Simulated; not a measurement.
## VCl2O: orbital moments and g values

Aim: the g tensor that the resonance of VCl2O should show, with the hyperfine coupling at the magnetic ion.

Calculated with an electronic-structure code; DFT, PBE+U, plane-wave PAW, PAW set soft_2, collinear spin, scalar-relativistic.

### 1. The starting structure

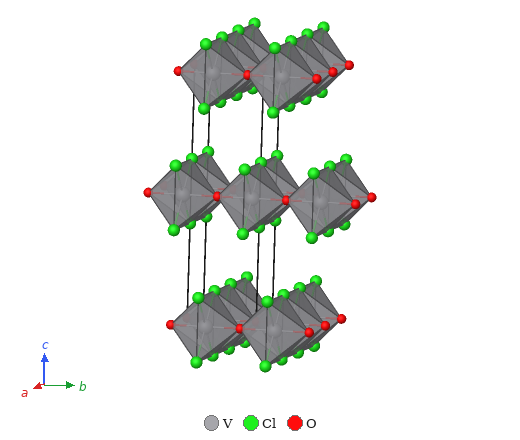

The cell as given, slightly off an axis (vanadium grey, chlorine green, oxygen red). 2×2×1 cells are drawn. This picture shows the conventional cell, with its axes. Some periodic images of atoms are drawn too.

Coordinates:

```cif
data_structure
_symmetry_space_group_name_H-M 'Immm'
_symmetry_Int_Tables_number 71
_cell_length_a 3.5179
_cell_length_b 3.6422
_cell_length_c 13.0891
_cell_angle_alpha 90.000
_cell_angle_beta 90.000
_cell_angle_gamma 90.000
_cell_volume 167.71
loop_
_atom_site_label
_atom_site_type_symbol
_atom_site_symmetry_multiplicity
_atom_site_Wyckoff_symbol
_atom_site_fract_x
_atom_site_fract_y
_atom_site_fract_z
_atom_site_occupancy
V1 V 2 d 0.00000 0.50000 0.00000 1
Cl1 Cl 4 i 0.50000 0.50000 0.87282 1
O1 O 2 a 0.00000 0.00000 0.00000 1
```

The structure is a relaxed one from the Materials Project, so its cell can be off by a few per cent.

The primitive cell that is run holds one V ion, whose images are parallel to it.

### 2. Spin density and spin-orbit coupling

One collinear run gives the spin density, also at the nuclei; a second pass then couples the two spin channels by spin-orbit coupling for several directions of the moment, which gives orbital moments and direction energies. U = 3 eV on V is meant to offset the tendency of semilocal functionals to spread the spin.

Input file input.yaml:

```yaml
crystal:
  lattice:
    - [-1.758944, 1.82108, 6.544549]
    - [1.758944, -1.82108, 6.544549]
    - [1.758944, 1.82108, -6.544549]
  atoms:
    - { symbol: V, position: [0.5, 0.0, 0.5], spin: 1.0 }
    - { symbol: Cl, position: [0.372818, 0.372818, 0.0] }
    - { symbol: Cl, position: [0.627182, 0.627182, 0.0] }
    - { symbol: O, position: [0.0, 0.0, 0.0] }
magnetization:
  spin_polarized: true
kpoints:
  mp_grid: { grid: [7, 7, 7] }
scf:
  lower_state_search: "off"
  occupations: { method: fermi_dirac, width: 0.01 }
hamiltonian:
  xc: pbe
  hubbard: [{ species: V, l: d, u_eff: 3 }]
output:
  efg:
    contact_densities: true
    quadrupole_moments_barn: { V: -0.052, Cl: -0.08112, O: -0.02558 }
  forces: true
  eigenstates:
    nscf_kmesh: { grid: [7, 7, 7] }
    top_band: c47
    magnetocrystalline_anisotropy:
      directions:
# [... lines on directions and stored grids left out ...]
```

Run with:

```console
$ dft run input.yaml --threads 2 --pin off --max-ram 5120MiB --backend cpu --events-out ev --progress --plain --runs-dir out
```

Numbers of over 12 decimals in the logs are rounded to 6 here.

The program printed:

```text
basis.fft_grid_basis auto: the FFT boxes are laid along the combinations [[1, -1, 0], [0, 1, 0], [0, 1, 1]] of the cell's own vectors, 5.064, 7.017 and 3.518 Å long. The dense box has 36×48×24 points. Along the cell's own vectors, as sized, it would have 48×48×48, 2.67 times as many. Of the 8 symmetry operations that the crystal satisfies within crystal.symmetry.tolerance (time reversal apart; of a slab, those that k [...]
[...]
Engine: dft, x86_64-unknown-linux-gnu
Pseudopotentials: kind: paw
Pseudopotential: V, paw, valence charge 13, recommended cutoff 420 eV (normal), V.paw
Pseudopotential: Cl, paw, valence charge 7, recommended cutoff 420 eV (normal), Cl.paw
Pseudopotential: O, paw, valence charge 6, recommended cutoff 420 eV (normal), O.paw
Functional definition: PBE
  parameter kappa = 0.804
  parameter beta = 0.066725
  exchange = pbe_x(kappa = kappa, mu = beta*pi^2/3)
  correlation = pbe_c(beta = beta)
Crystal: 4 atoms, lattice volume = 83.853 Å³
Basis set: ecut = 420 eV, 1639 PW (Γ), FFT grids on a1−a2, a2, a2+a3, exchange–correlation on 72×96×48 points (8 copies of the dense FFT grid, shifted against one another)
Bands: 21, of which v1, the nominal top of the filled ones, is band 17 counted from 1 (16 counted from 0)
Symmetry: 8 space group operations
Space group: Immm (ITA 71), of the structure as read, at distance tolerance 4.4e-5 Å
Magnetic group: BNS 71.533 (UNI 631), of the structure as read, at distance tolerance 4.4e-5 Å
k-points: 64 of 343
Non-local potential: V, projectors of the file, l = 0: 3, l = 1: 2, l = 2: 3, l = 3: 1
Non-local potential: Cl, projectors of the file, l = 0: 2, l = 1: 2, l = 2: 2
Non-local potential: O, projectors of the file, l = 0: 2, l = 1: 2, l = 2: 1
PAW form: soft (Blöchl's): semilocal exchange-correlation on the pseudo side does not see the compensation charge
PAW one-centre angular grid: V, 590 points (default); XC on 64 Gauss nodes
PAW one-centre angular grid: Cl, 110 points (default); XC on 64 Gauss nodes
PAW one-centre angular grid: O, 110 points (default); XC on 64 Gauss nodes
Initial density: superposition of atomic densities (chi_scale 0.1, normalization cell, long waves kept (reshape's long-wave potential 0.11 eV rms))
Starting moments: Σ|m| = 1 μB on 1 of 4 sites
Initial wavefunctions: pseudopotential atomic-orbital guess
Functional: x = pbe(κ = 0.804, μ = 0.219515), c = pbe(β = 0.066725)
SCF iter   1: F=—  HF=-5640.084552 eV  |F-HF|=—  |Δ(HF+E_count)|=         —  Δρ=4.37e-2 (↑4.37e-2 ↓2.16e-2)  dr2=5.94e0  dr2_m=2.82e-1  M=1.000 μB ∫|m|=1.749 μB  β_m=1.00  ethr=3.10e-3  ⟨swp⟩=6.3  Hψ=12529  notcnv=0
preconditioner: auto → Kerker (q_TF=auto, 2.336 Å⁻¹)  [metal: Δε(μ)=0.010 eV  Ē_g=7.635 eV  σ=0.010 eV  W_gap=0.24  n_scr=20 (ndim 8)  ℏωp=20.3 eV  f_vac=0.137  D(μ)=3.23/eV (n_scr^D=24)]
spin=Collinear: Kerker preconditioning applied to the charge; magnetization (m = ρ↑ − ρ↓) channel mixes plain (no charge-response kernel on spin).
SCF iter   2: F=—  HF=-5639.968412 eV  |F-HF|=—  |Δ(HF+E_count)|=   1.16e-1  Δρ=1.89e-2 (↑1.89e-2 ↓1.41e-2)  dr2=1.22e0  dr2_m=1.85e-2  M=1.000 μB ∫|m|=1.717 μB  β_m=0.30  ethr=3.10e-3  ⟨swp⟩=3.0  Hψ=5440  notcnv=0  defer=64
SCF iter   3: F=—  HF=-5640.072815 eV  |F-HF|=—  |Δ(HF+E_count)|=   1.04e-1  Δρ=1.39e-2 (↑1.39e-2 ↓8.88e-3)  dr2=6.53e-1  dr2_m=1.65e-2  M=1.000 μB ∫|m|=1.733 μB  β_m=0.30  ethr=3.10e-3  ⟨swp⟩=2.0  Hψ=3458  notcnv=0  defer=64
SCF iter   4: F=—  HF=-5640.101079 eV  |F-HF|=—  |Δ(HF+E_count)|=   2.83e-2  Δρ=7.20e-3 (↑7.20e-3 ↓4.29e-3)  dr2=1.50e-1  dr2_m=1.04e-2  M=1.000 μB ∫|m|=1.684 μB  β_m=0.30  ethr=1.98e-3  ⟨swp⟩=2.0  Hψ=4222  notcnv=0  defer=64
SCF iter   5: F=—  HF=-5640.146620 eV  |F-HF|=—  |Δ(HF+E_count)|=   4.55e-2  Δρ=4.38e-3 (↑4.26e-3 ↓4.38e-3)  dr2=4.81e-2  dr2_m=6.68e-3  M=1.000 μB ∫|m|=1.643 μB  β_m=0.30  ethr=4.55e-4  ⟨swp⟩=2.2  Hψ=4265  notcnv=0  defer=64
SCF iter   6: F=—  HF=-5640.182557 eV  |F-HF|=—  |Δ(HF+E_count)|=   3.59e-2  Δρ=3.83e-3 (↑2.09e-3 ↓3.83e-3)  dr2=2.85e-2  dr2_m=3.19e-3  M=1.000 μB ∫|m|=1.646 μB  β_m=1.00  ethr=1.46e-4  ⟨swp⟩=2.1  Hψ=4412  notcnv=0  defer=64
SCF iter   7: F=—  HF=-5640.204491 eV  |F-HF|=—  |Δ(HF+E_count)|=   2.19e-2  Δρ=1.71e-3 (↑1.08e-3 ↓1.71e-3)  dr2=8.60e-3  dr2_m=3.06e-4  M=1.000 μB ∫|m|=1.615 μB  β_m=0.30  ethr=8.63e-5  ⟨swp⟩=2.2  Hψ=3701  notcnv=0  defer=64
SCF iter   8: F=—  HF=-5640.217964 eV  |F-HF|=—  |Δ(HF+E_count)|=   1.35e-2  Δρ=1.95e-3 (↑1.95e-3 ↓8.51e-4)  dr2=4.57e-3  dr2_m=7.94e-4  M=1.000 μB ∫|m|=1.588 μB  β_m=0.30  ethr=2.61e-5  ⟨swp⟩=2.2  Hψ=4318  notcnv=0  defer=64
SCF iter   9: F=—  HF=-5640.223503 eV  |F-HF|=—  |Δ(HF+E_count)|=   5.54e-3  Δρ=1.50e-3 (↑1.50e-3 ↓4.98e-4)  dr2=1.78e-3  dr2_m=6.40e-4  M=1.000 μB ∫|m|=1.576 μB  β_m=0.30  ethr=1.38e-5  ⟨swp⟩=2.4  Hψ=4392  notcnv=0  defer=64
SCF iter  10: F=—  HF=-5640.226679 eV  |F-HF|=—  |Δ(HF+E_count)|=   3.18e-3  Δρ=8.44e-4 (↑7.30e-4 ↓8.44e-4)  dr2=1.50e-4  dr2_m=4.30e-4  M=1.000 μB ∫|m|=1.568 μB  β_m=0.30  ethr=5.38e-6  ⟨swp⟩=2.5  Hψ=4688  notcnv=0  defer=64
[...]
spin-set hold released at iteration 12 (site moments contracting): the magnetisation degrees of freedom join the quasi-Newton model from the next iteration; the mixer history was flushed
SCF iter  13: F=—  HF=-5640.229805 eV  |F-HF|=—  |Δ(HF+E_count)|=   5.53e-4  Δρ=7.29e-4 (↑7.29e-4 ↓6.02e-4)  dr2=3.91e-5  dr2_m=3.36e-4  M=1.000 μB ∫|m|=1.540 μB  β_m=0.54  ethr=2.43e-7  ⟨swp⟩=2.0  Hψ=3371  notcnv=0  defer=64
SCF iter  14: F=—  HF=-5640.230741 eV  |F-HF|=—  |Δ(HF+E_count)|=   9.36e-4  Δρ=5.86e-4 (↑5.86e-4 ↓2.50e-4)  dr2=1.24e-4  dr2_m=1.33e-4  M=1.000 μB ∫|m|=1.508 μB  β_m=0.82  ethr=1.18e-7  ⟨swp⟩=2.4  Hψ=5156  notcnv=0  defer=64
SCF iter  15: F=—  HF=-5640.230935 eV  |F-HF|=—  |Δ(HF+E_count)|=   1.94e-4  Δρ=4.46e-4 (↑2.72e-4 ↓4.46e-4)  dr2=4.34e-4  dr2_m=7.85e-6  M=1.000 μB ∫|m|=1.491 μB  β_m=0.74  ethr=1.18e-7  ⟨swp⟩=2.3  Hψ=5445  notcnv=0  defer=64
SCF iter  16: F=—  HF=-5640.230905 eV  |F-HF|=—  |Δ(HF+E_count)|=   3.03e-5  Δρ=1.06e-4 (↑2.29e-5 ↓1.06e-4)  dr2=1.16e-5  dr2_m=1.64e-6  M=1.000 μB ∫|m|=1.483 μB  β_m=0.87  ethr=1.18e-7  ⟨swp⟩=2.0  Hψ=5158  notcnv=0  defer=64
SCF iter  17: F=—  HF=-5640.230906 eV  |F-HF|=—  |Δ(HF+E_count)|=   1.25e-6  Δρ=3.01e-5 (↑3.01e-5 ↓7.11e-6)  dr2=7.62e-7  dr2_m=1.96e-7  M=1.000 μB ∫|m|=1.480 μB  β_m=0.85  ethr=3.53e-8  ⟨swp⟩=1.8  Hψ=3512  notcnv=0  defer=64
iter 18 did not close the SCF: its close was put off for a magnetic moment that had not settled (scf_convergence_deferred on its scf_iter line)
SCF iter  18: F=-5640.230906 eV  HF=-5640.230906 eV  |F-HF|=1.15e-8  |Δ(HF+E_count)|=   4.28e-8  Δρ=9.81e-6 (↑7.32e-6 ↓9.81e-6)  dr2=5.39e-8  dr2_m=4.44e-8  M=1.000 μB ∫|m|=1.480 μB  β_m=0.92  ethr=3.03e-10  ⟨swp⟩=8.7  Hψ=17926  notcnv=0
iter 19 met the thresholds in force, and the SCF goes on: an eigenvalue changes by 0.24 meV, over its tolerance of 0.06 meV (output.eigenvalues, Limitations)
SCF iter  19: F=-5640.230906 eV  HF=-5640.230906 eV  |F-HF|=1.78e-9  |Δ(HF+E_count)|=   7.04e-8  Δρ=2.09e-6 (↑2.09e-6 ↓1.52e-6)  dr2=7.29e-9  dr2_m=2.22e-9  M=1.000 μB ∫|m|=1.479 μB  β_m=0.96  ethr=1.63e-10  ⟨swp⟩=5.8  Hψ=15579  notcnv=0
SCF iter  20: F=-5640.230906 eV  HF=-5640.230906 eV  |F-HF|=2.43e-9  |Δ(HF+E_count)|=   4.30e-9  Δρ=7.87e-7 (↑7.87e-7 ↓5.05e-7)  dr2=3.38e-9  dr2_m=5.35e-11  M=1.000 μB ∫|m|=1.479 μB  ethr=2.21e-11  ⟨swp⟩=5.0  Hψ=14097  notcnv=0
SCF 1 converged in 20 iterations: F = -5640.230906 eV  dr2 = 3.38e-9
  greatest PAW one-centre occupation: 1.000 electrons in one spin orbital (limit 2), on the V atom at site 0 (counted from 0), in its partial waves of l = 0
NSCF: frozen V_eff on 64 k-points
Magnetocrystalline anisotropy: 0 of 64 k-points coupled
Magnetocrystalline anisotropy: 64 of 64 k-points coupled
SCF converged after 20 iterations
an eigenvalue changed by more than its tolerance at an iteration that met the thresholds in force, so the SCF went on 1 time: the last check found none over its tolerance
Magnetization: 1.0000 μB (17.0000 up, 16.0000 down)
Absolute magnetization: 1.4793 μB (∫|ρ↑−ρ↓|, with the PAW one-centre terms)
Spin contamination: 0.0360 ħ² per cell (⟨S²⟩ above its minimum at these occupations)
Per-site moments (μB) at R_I (Å): [(0.863505, 0.7511955), (-0.030205, 0.998991), (-0.030205, 0.998991), (-0.137004, 0.7511955)]
Free energy (F): -5640.230906 eV
Harris-Foulkes:  -5640.230906 eV  (|F-HF|=2.43e-9)
Internal energy: -5640.230906 eV  (E = F + TS)
E sigma→0 (E₀):  -5640.230906 eV
Fermi energy:    3.086189 eV
[...]
--- Forces (eV/Å), atoms counted from 1 ---
  atom   1  V     -0.00000000     0.00000000    -0.00000000
  atom   2  Cl     0.00000000     0.00000000     0.06553653
  atom   3  Cl    -0.00000000     0.00000000    -0.06553653
  atom   4  O     -0.00000000     0.00000000     0.00000000
  max |Σ_I F_I| component: 5.44e-29 eV/Å
--- PAW observables at the nuclei: V_zz in 10²¹ V/m², potentials from the cell's mean, atoms counted from 1 ---
  atom   1  V  V_zz =    -7.030180   η = 0.1102   by run symmetry: allowed   C_q = +8.8394 MHz
            electrostatic potential = -2682.863561 V   contact ρ = 66007.395918 e/Å³   contact ρ_s (e/Å³): all electrons -0.693921, valence +1.224374
  atom   2  Cl V_zz =   -12.590233   η = 0.3259   by run symmetry: allowed   C_q = +24.6954 MHz
            electrostatic potential = -1773.207553 V   contact ρ = 24096.316273 e/Å³   contact ρ_s (e/Å³): all electrons -0.002048, valence -0.010951
  atom   3  Cl V_zz =   -12.590233   η = 0.3259   by run symmetry: allowed   C_q = +24.6954 MHz
            electrostatic potential = -1773.207553 V   contact ρ = 24096.316273 e/Å³   contact ρ_s (e/Å³): all electrons -0.002048, valence -0.010951
  atom   4  O  V_zz =    +0.636843   η = 0.0769   by run symmetry: allowed   C_q = -0.3939 MHz
            electrostatic potential = -618.463877 V   contact ρ = 2159.019926 e/Å³   contact ρ_s (e/Å³): all electrons -0.213636, valence -0.435861
--- Band table (eV; the first three rows and the last of 128) ---
[...]
Occupation matrices written to <dir>
```

Wall time 68 s (2 threads of Intel Xeon Platinum 8259CL at 2.50GHz (Skylake/Cascade Lake), shared host); peak memory 0.82 GiB; 2.2 min of CPU time.

The cell carries 1.00 μB, S = 1/2 on each ion. V (atom 1) has 2 O + 4 Cl at 1.82 to 2.42 Å round it and 0.86 μB in its sphere.

Energies and orbital moments by direction:

| direction | energy (meV) | orbital moment (μB) | on atom 1 (μB) |
| --- | --- | --- | --- |
| [1 0 0] | 0.0000 | -0.0268 | -0.0234 |
| [0 1 0] | 0.0394 | -0.0197 | -0.0218 |
| [0 0 1] | -0.0042 | -0.0255 | -0.0218 |
| [1 1 0] | 0.0197 | -0.0233 | -0.0226 |
| [1 0 1] | -0.0021 | -0.0262 | -0.0226 |
| [0 1 1] | 0.0176 | -0.0226 | -0.0218 |
| [1 1 1] | 0.0117 | -0.0240 | -0.0223 |

With g(n) = 2.0023 + L(n)/S, L and S summed over the cell's ions (S = 1/2), fitted to a symmetric tensor and averaged over the point group, the principal values are:

| g | axis x | axis y | axis z |
| --- | --- | --- | --- |
| 1.9487 | 1.00 | 0.00 | 0.00 |
| 1.9513 | 0.00 | 0.00 | 1.00 |
| 1.9629 | 0.00 | 1.00 | 0.00 |

For S = 1/2 there is no zero-field splitting, so the direction energies aren't used.

Contact couplings, A_iso = (4μ₀/3h) μB g_N μN ρ_s(0)/2S, with the ion's S:

| atom | nucleus | atoms with this value | A_iso (MHz) |
| --- | --- | --- | --- |
| 1 | ⁵¹V | 1 | -120.9 |
| 4 | ¹⁷O | 1 | 19.2 |
| 2 | ³⁵Cl | 2 | -0.1 |

The ion's own value rests on core polarisation and comes out too small in this program at this level.

### 3. Cost against result

No level is known beforehand to be right for these quantities, so U, numerical settings and the datasets are varied. Also left out: PBE and LDA, where the gap closes (under 0.06 eV), so that a single-ion reading fails.

Times are on 2 threads of Intel Xeon Platinum 8259CL at 2.50GHz (Skylake/Cascade Lake), shared host.

```csv
run,mesh,time,moment (μB),g₁,g₂,g₃,A_iso ⁵¹V (MHz),A_iso ¹⁷O (MHz)
PBE+U V 3 eV,7×7×7,68 s,1.00,1.9487,1.9513,1.9629,-120.9,19.2
PBE+U V 2 eV,7×7×7,61 s,1.00,1.9507,1.9534,1.9649,-113.6,16.6
"PBE+U V 3 eV, finer mesh",10×10×10,2 min,1.00,1.9487,1.9511,1.9628,-121.0,19.2
"PBE+U V 3 eV, JTH datasets",7×7×7,2.3 min,1.00,1.9511,1.9537,1.9613,-122.4,19.3
```

### 4. What came out

| Quantity | Value |
| --- | --- |
| spin | S = 1/2 on V (as for V⁴⁺ d¹), 2 O + 4 Cl at 1.82 to 2.42 Å |
| g | 1.9487, 1.9513, 1.9629 |
| A_iso on V, atom 1 | -120.9 MHz (⁵¹V) |
| A_iso on O, atom 4 | 19.2 MHz (¹⁷O) |
| A_iso on Cl, atom 2 | -0.1 MHz (³⁵Cl), unsettled: -0.1 to 0.5 over the runs |

In words: As a paramagnet of local spins, VCl2O has S = 1/2 on each ion and g = 1.9487, 1.9513, 1.9629 (PBE+U V 3 eV); the run puts the contact coupling on V at -121 MHz. The shift is negative: in a shell less than half full the orbital moment opposes the spin. The mean g shift is -0.046 at U = 2 eV and -0.048 at U = 3 eV. The run with finer mesh moves g by 0.0002. Over the levels the principal g values move by up to 0.0021. Other datasets (JTH, at their own cutoff of 1410 eV) move it by 0.0024. Orbital moments are counted in the atomic spheres alone. The contact coupling of a d ion comes from core polarisation, which the runs underestimate, at times by more than half, by the functional and perhaps by the program's treatment of the core; the orbital part of the hyperfine coupling isn't included. The parallel pattern is a device, not a claim about the crystal's order. In it the couplings also hold the fields sent by neighbouring ions, which cancel in part in other patterns, so they aren't those of a dilute ion.

[Logs are printed without paths, hosts, clocks, repeated set-up lines and the standing remarks that a program may print on its own settings, such as how far it seeks lower states.]

[Hosts, paths, dates, database ids (printed as entryN), source tags and the programs' standing remarks are cut or masked in the printed files.]

[A later check with an all-electron program, on Mn²⁺ in one crystal, gave about the same coupling, so for Mn the shortfall against experiment is probably not the program's treatment of the core; other ions were not checked so.]
